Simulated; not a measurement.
**Tuning the hybrid under G0W0: Diamond (Fd-3m, 2 atoms a cell)**

How do the start's gap and the G0W0 gap of Diamond (Fd-3m, 2 atoms a cell) follow the exact-exchange fraction?

Calculated with an electronic-structure code; G0W0 on a series of starts, plane waves, PAW.

**What was measured.**

- Gap 5.47 eV: experimental band gap used as input; bulk crystal (quoted in “Enhanced Electron Emission Performance and Air‐Surface Stability in ScO‐Terminated Diamond for Thermionic Energy Converters”, 2024, pmc:11600692).

- Gap 5.5 eV: band gap, experimental literature value; bulk crystal (quoted in “Fermi level pinning by defects can explain the large reported carbon 1s binding energy variations in diamond”, 2019, arxiv:1902.02958).

Report form: the programs' logs are mostly left out.

In doubt: masses and optical values from hybrid runs of this build are listed as unsure, which bears on the screening that GW takes from such a start.

### Step 1. Set-up

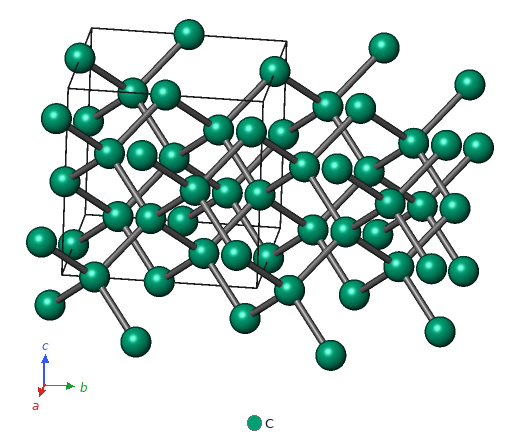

The cell as given, slightly off an axis (carbon teal). 2×2×1 cells are drawn. This picture shows the conventional cell, with its axes. Some periodic images of atoms are drawn too.

The cell and positions come from the Crystallography Open Database and are kept as given unless a step says otherwise.

### Step 2. Start PBE

Now the one-shot GW correction: screening in the RPA, then the self-energy of the levels asked for. This step takes PAW set soft_1 files.

This step: G0W0 on PBE, plane waves, PAW; PAW set soft_1.

The input, input.yaml:

```yaml
crystal:
  lattice:
    - [0.0, 1.78337, 1.78337]
    - [1.78337, 0.0, 1.78337]
    - [1.78337, 1.78337, 0.0]
  atoms:
    - { symbol: C, position: [0.0, 0.0, 0.0] }
    - { symbol: C, position: [0.25, 0.25, 0.25] }
kpoints:
  mp_grid: { grid: [10, 10, 10] }
hamiltonian:
  xc: pbe
  pseudopotentials: { kind: paw, paw: { folder: soft_1 } }
scf:
  occupations: { method: fixed }
gw:
  n_empty_bands: 47
  ecut_chi: 150.0
  qp_bands: [v2, c2]
  qp_kpoints: band_edges
  screening: { model: contour_deformation }
```

Launch:

```
$ dft run input.yaml --threads 3 --pin off --max-ram 92160MiB --backend cuda --events-out ev --progress --plain --runs-dir out --devices 1 --max-vram 13GiB
```

The job ended after 25 s (1 × NVIDIA H100 80GB HBM3 (shared by 6 runs) with 3 threads of AMD EPYC 7R13 (Zen 3), shared host; peak memory 0.96 GiB).

Numbers from this step:

```yaml
bands_summed: 51
rpa_eps_infinity_on_this_mesh_eigenvalues: 5.560, 5.560, 5.560
plane_waves_in_the_screening_matrix: 59
q_points_in_the_mesh: 1000
g0w0_gap_on_the_mesh: 5.422 eV
k_of_the_valence_top: 0, 0, 0
k_of_the_conduction_bottom: 0, 0.4, 0.4
starting_gap_on_the_mesh: 4.179 eV
z_at_the_valence_top: 0.8290
z_at_the_conduction_bottom: 0.8406
least_direct_g0w0_gap_on_the_computed_points: 7.277 eV
```

The gap on the mesh goes from 4.18 eV to 5.42 eV, a correction of +1.24 eV. Between the two edge states, bare exchange in place of the xc potential would open the gap by 7.75 eV, and correlation takes back 6.51 eV.

### Step 3. Start PBE with 5 % exact exchange

The share of exact exchange in the start is moved, to follow start and result together. These starts are built on PBE, whatever the semilocal base run was.

This step: G0W0 on PBE (exact-exchange fraction 0.05), plane waves, PAW; PAW set soft_1.

input.yaml, as its differences from that of step 2:

```diff
@@ -11,3 +11,3 @@
 hamiltonian:
-  xc: pbe
+  xc: { exchange: pbe, correlation: pbe, exx: { coeff: 0.05 } }
   pseudopotentials: { kind: paw, paw: { folder: soft_1 } }
```

Elapsed: 58 s, on 1 × NVIDIA H100 80GB HBM3 (shared by 6 runs) with 3 threads; peak memory 1.2 GiB; 77 s of CPU time.

This step gave:

- bands summed: 51
- RPA ε∞ on this mesh (eigenvalues): 5.337, 5.337, 5.337
- plane waves in the screening matrix: 59
- q-points in the mesh: 1000
- G0W0 gap on the mesh: 5.536 eV
- k of the valence top: 0, 0, 0
- k of the conduction bottom: 0, 0.4, 0.4
- starting gap on the mesh: 4.551 eV
- Z at the valence top: 0.8343
- Z at the conduction bottom: 0.8454
- least direct G0W0 gap on the computed points: 7.406 eV

Against the run with 10×10×10 mesh, 47 empty bands, screening to 150 eV, PAW set soft_1 files on PBE, the gap moves by +0.11 eV, while the start moved by +0.37 eV.

### Step 4. Start PBE with 10 % exact exchange

This step: G0W0 on PBE (exact-exchange fraction 0.1), plane waves, PAW; PAW set soft_1.

input.yaml, as its differences from that of step 3:

```diff
@@ -11,3 +11,3 @@
 hamiltonian:
-  xc: { exchange: pbe, correlation: pbe, exx: { coeff: 0.05 } }
+  xc: { exchange: pbe, correlation: pbe, exx: { coeff: 0.1 } }
   pseudopotentials: { kind: paw, paw: { folder: soft_1 } }
```

It took 67 s on 1 × NVIDIA H100 80GB HBM3 (shared by 6 runs) with 3 threads; peak memory 1.2 GiB; 67 s of CPU time.

Numbers from this step:

* bands summed: 51
* RPA ε∞ on this mesh (eigenvalues): 5.133, 5.133, 5.133
* plane waves in the screening matrix: 59
* G0W0 gap on the mesh: 5.647 eV
* k of the valence top: 0, 0, 0
* k of the conduction bottom: 0, 0.4, 0.4
* starting gap on the mesh: 4.926 eV
* least direct G0W0 gap on the computed points: 7.531 eV

Against the run with 10×10×10 mesh, 47 empty bands, screening to 150 eV, PAW set soft_1 files on PBE with 5 % exact exchange, the gap moves by +0.11 eV, while the start moved by +0.38 eV.

### Step 5. Start PBE with 40 % exact exchange

This step: G0W0 on PBE (exact-exchange fraction 0.4), plane waves, PAW; PAW set soft_1.

input.yaml, as its differences from that of step 4:

```diff
@@ -11,3 +11,3 @@
 hamiltonian:
-  xc: { exchange: pbe, correlation: pbe, exx: { coeff: 0.1 } }
+  xc: { exchange: pbe, correlation: pbe, exx: { coeff: 0.4 } }
   pseudopotentials: { kind: paw, paw: { folder: soft_1 } }
```

Elapsed: 68 s, on 1 × NVIDIA H100 80GB HBM3 (shared by 6 runs) with 3 threads; peak memory 1.2 GiB; 83 s of CPU time.

This step gave:

```
bands summed                                 : 51
RPA ε∞ on this mesh (eigenvalues)            : 4.213, 4.213, 4.213
plane waves in the screening matrix          : 59
G0W0 gap on the mesh                         : 6.267 eV
k of the valence top                         : 0, 0, 0
k of the conduction bottom                   : 0, 0.4, 0.4
starting gap on the mesh                     : 7.231 eV
least direct G0W0 gap on the computed points : 8.221 eV
```

Against the run with 10×10×10 mesh, 47 empty bands, screening to 150 eV, PAW set soft_1 files on PBE with 10 % exact exchange, the gap moves by +0.62 eV, while the start moved by +2.30 eV.

### Step 6. Start PBE with 50 % exact exchange

This step: G0W0 on PBE (exact-exchange fraction 0.5), plane waves, PAW; PAW set soft_1.

input.yaml, as its differences from that of step 5:

```diff
@@ -11,3 +11,3 @@
 hamiltonian:
-  xc: { exchange: pbe, correlation: pbe, exx: { coeff: 0.4 } }
+  xc: { exchange: pbe, correlation: pbe, exx: { coeff: 0.5 } }
   pseudopotentials: { kind: paw, paw: { folder: soft_1 } }
```

The job ended after 53 s (1 × NVIDIA H100 80GB HBM3 (shared by 6 runs) with 3 threads; peak memory 1.2 GiB; 61 s of CPU time).

This step gave:

- bands summed: 51
- RPA ε∞ on this mesh (eigenvalues): 3.988, 3.988, 3.988
- plane waves in the screening matrix: 59
- G0W0 gap on the mesh: 6.460 eV
- k of the valence top: 0, 0, 0
- k of the conduction bottom: 0, 0.4, 0.4
- starting gap on the mesh: 8.018 eV
- least direct G0W0 gap on the computed points: 8.432 eV

Against the run with 10×10×10 mesh, 47 empty bands, screening to 150 eV, PAW set soft_1 files on PBE with 40 % exact exchange, the gap moves by +0.19 eV, while the start moved by +0.79 eV.

### Step 7. Start PBE with 75 % exact exchange

This step: G0W0 on PBE (exact-exchange fraction 0.75), plane waves, PAW; PAW set soft_1.

input.yaml, as its differences from that of step 6:

```diff
@@ -11,3 +11,3 @@
 hamiltonian:
-  xc: { exchange: pbe, correlation: pbe, exx: { coeff: 0.5 } }
+  xc: { exchange: pbe, correlation: pbe, exx: { coeff: 0.75 } }
   pseudopotentials: { kind: paw, paw: { folder: soft_1 } }
```

The job ended after 50 s (1 × NVIDIA H100 80GB HBM3 (shared by 6 runs) with 3 threads; peak memory 1.2 GiB).

Numbers from this step:

- bands summed: 51
- RPA ε∞ on this mesh (eigenvalues): 3.536, 3.536, 3.536
- plane waves in the screening matrix: 59
- G0W0 gap on the mesh: 6.914 eV
- k of the valence top: 0, 0, 0
- k of the conduction bottom: 0, 0.4, 0.4
- starting gap on the mesh: 10.02 eV
- least direct G0W0 gap on the computed points: 8.926 eV

Against the run with 10×10×10 mesh, 47 empty bands, screening to 150 eV, PAW set soft_1 files on PBE with 50 % exact exchange, the gap moves by +0.45 eV, while the start moved by +2.00 eV.

### Step 8. Start Hartree-Fock

This step: G0W0 on Hartree-Fock, plane waves, PAW; PAW set soft_1.

input.yaml, as its differences from that of step 7:

```diff
@@ -11,3 +11,3 @@
 hamiltonian:
-  xc: { exchange: pbe, correlation: pbe, exx: { coeff: 0.75 } }
+  xc: hf
   pseudopotentials: { kind: paw, paw: { folder: soft_1 } }
```

Run time: 50 s. Hardware: 1 × NVIDIA H100 80GB HBM3 (shared by 6 runs) with 3 threads; peak memory 1.2 GiB; 55 s of CPU time.

Numbers from this step:

```
bands summed                                 : 51
RPA ε∞ on this mesh (eigenvalues)            : 3.115, 3.115, 3.115
plane waves in the screening matrix          : 59
G0W0 gap on the mesh                         : 7.367 eV
k of the valence top                         : 0, 0, 0
k of the conduction bottom                   : 0, 0.4, 0.4
starting gap on the mesh                     : 12.59 eV
least direct G0W0 gap on the computed points : 9.453 eV
```

Against the run with 10×10×10 mesh, 47 empty bands, screening to 150 eV, PAW set soft_1 files on PBE with 75 % exact exchange, the gap moves by +0.45 eV, while the start moved by +2.57 eV.

### Step 9. The series

All with 10×10×10 mesh, 47 empty bands, screening to 150 eV, PAW set soft_1 files. The hybrids mix exact exchange into PBE; the row at zero is PBE, and that at one is Hartree-Fock, without correlation. Times are wall times on 1 × NVIDIA H100 80GB HBM3 (shared by 6 runs) with 3 threads of AMD EPYC 7R13 (Zen 3), shared host, good to a factor of about two.

```
exact-exchange fraction  starting gap (eV)  G0W0 gap (eV)  shift (eV)  mean RPA ε∞  time
                      0               4.18           5.42       +1.24         5.56  25 s
                   0.05               4.55           5.54       +0.98         5.34  58 s
                    0.1               4.93           5.65       +0.72         5.13  67 s
                    0.4               7.23           6.27       −0.96         4.21  68 s
                    0.5               8.02           6.46       −1.56         3.99  53 s
                   0.75              10.02           6.91       −3.10         3.54  50 s
                      1              12.59           7.37       −5.22         3.12  50 s
```

How the two edges are built up, in eV (the quasiparticle level is the starting level plus Σx plus Σc less Vxc):

```
         run               edge  start      Σx     Σc     Vxc     Z     QP
         PBE        valence top  13.35  -20.06   1.71  -17.77  0.83  12.76
         PBE  conduction bottom  17.53   -9.52  -4.80  -14.98  0.84  18.18
Hartree-Fock        valence top  10.52  -20.51   1.52  -20.49  0.90  12.02
Hartree-Fock  conduction bottom  23.11   -8.82  -3.73   -8.83  0.91  19.39
```

For a hybrid start, Vxc holds its share of exact exchange.

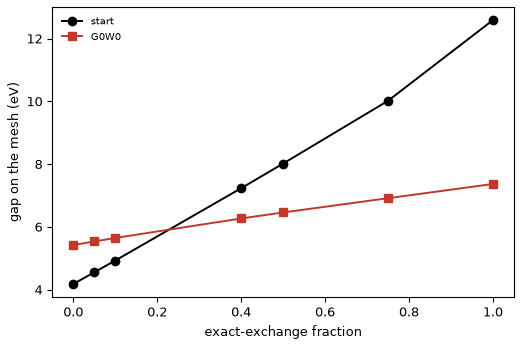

Starting and G0W0 gaps against the exact-exchange fraction.

### Step 10. Outcome

```yaml
pbe: start 4.18 eV, G0W0 5.42 eV
pbe_with_5_exact_exchange: start 4.55 eV, G0W0 5.54 eV
pbe_with_10_exact_exchange: start 4.93 eV, G0W0 5.65 eV
pbe_with_40_exact_exchange: start 7.23 eV, G0W0 6.27 eV
pbe_with_50_exact_exchange: start 8.02 eV, G0W0 6.46 eV
pbe_with_75_exact_exchange: start 10.02 eV, G0W0 6.91 eV
hartree_fock: start 12.59 eV, G0W0 7.37 eV
known_limits: not at the basis limit
```

In words: From 0 to 1 the starting gap changes by +8.41 eV and the G0W0 gap by +1.95 eV, while the mean ε∞ goes from 5.56 to 3.12. The correction changes sign near 0.23, where start and G0W0 agree at about 5.91 eV; one over ε∞ there is 0.21. Against experiment, by G0W0@PBE: the gap of 5.42 eV lies −0.05 eV from the measured 5.47 eV (kind not stated, quoted 2024); the gap of 5.42 eV lies −0.08 eV from the measured 5.5 eV (kind not stated, quoted 2019). The fundamental gap at the top of the series is 7.37 eV. These are gaps on a coarse mesh. The calculation has static nuclei and no excitons; a measured gap holds zero-point and thermal motion, which mostly lowers it. Bands and cutoff are finite, so the gap is not at the basis limit. The miss can reach some tenths of an eV and take either sign; the mesh is an error of its own.

[Paths, hosts, dates, memory and timing lines, banners, echoed tables and standing remarks are left out of the program output.]

[Logs are printed without paths, hosts, clocks, repeated set-up lines and the standing remarks that a program may print on its own settings, such as how far it seeks lower states.]

[Runs of the session that timed out or met a known fault of the program may be left out.]

[Cells called generated may have been cut or substituted from an entry of the Crystallography Open Database or the Materials Project.]

[Hosts, paths, dates, database ids (printed as entryN), source tags and the programs' standing remarks are cut or masked in the printed files.]
